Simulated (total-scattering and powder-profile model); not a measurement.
# Peak widths in the powder pattern of CaNiSi₂O₆: size and strain

CaNiSi₂O₆, monoclinic, space group C2/c (No. 15); a = 9.724 Å, b = 9.043 Å, c = 5.221 Å and β = 108.5°. The lines were simulated for Cu Kα₁ and Kα₂ radiation with everything equal but the crystallites: large ones, ones of 50 nm and 5 nm, and ones with a microstrain of 0.1 %. The left panel shows the shape that the simulation gives one line, without its neighbours; the right one shows the widths of all lines. All widths are those of the Kα₁ line alone; the Kα₂ line beside it widens the peak that is measured.

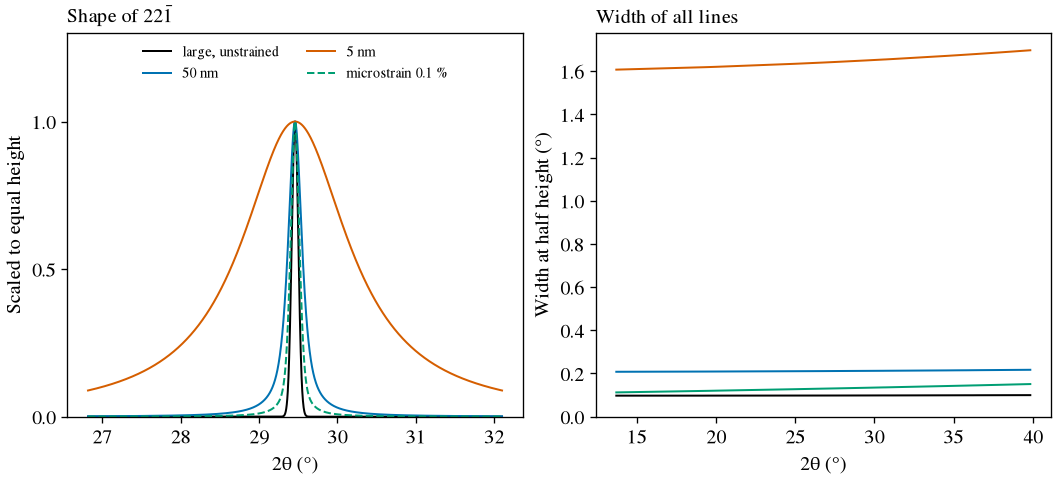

(221̄) at 29.5° is 0.098° wide for large, unstrained crystallites, which is the instrument's share, and 1.650° for crystallites of 5 nm. Scherrer's formula D = 0.9λ/(β cos θ), with the difference of 1.552° as β, gives 5.3 nm, close to the 5 nm put in. Microstrain, a spread of the lattice constants, broadens lines by 4ε tan θ and so acts most at high angles (0.112° to 0.151° wide over this range at 0.1 %), while the size broadens them by 1/cos θ, nearly evenly at low angles. That difference tells the two apart.
